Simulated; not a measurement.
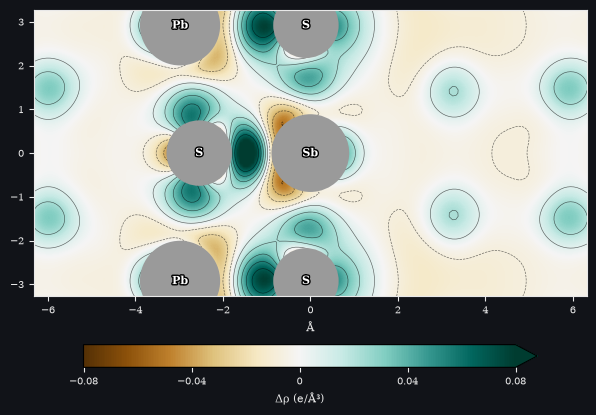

The picture shows: SbPbS$_{2}$. Density of the crystal less the sum of free-atom densities: a map on the (110) plane of the conventional cell, with grey discs over the atomic cores. Cores are masked to 0.9 Å (Sb), 0.9 Å (Pb) and 0.7 Å (S).

Space group Amm2; the calculation finds a residual pressure of about −3 GPa at this fixed cell. The cell comes from a database of computed structures, not from a measurement.

The calculation used DFT PBEsol, scalar-relativistic, plane waves, PAW.

Core electrons are frozen (PAW), so the fields are smoothed inside the atomic spheres.

Question: Describe the bonding charge.

Answer: S–Sb (2.54 Å): Δρ is +0.08 e/Å³ at the midpoint, with a peak of 0.1 e/Å³ 1.1 Å from S: a build-up of bond charge. Pb–S (2.88 Å): Δρ is +0.04 e/Å³ at the midpoint. Over the whole cell, outside the masked cores, the largest gain, 0.1 e/Å³, lies 1.1 Å from a sulfur nucleus and 1.4 Å from an antimony one, and the largest loss, 0.05 e/Å³, lies 1.0 Å from an antimony nucleus. In all about 0.16 e an atom is rearranged against the free atoms. Bader charges: Sb +0.78, Pb +0.89 and S −0.84 e.

Run time: 110 s on 1 thread of Arm Neoverse N1 (shared host), peak memory 0.52 GiB.
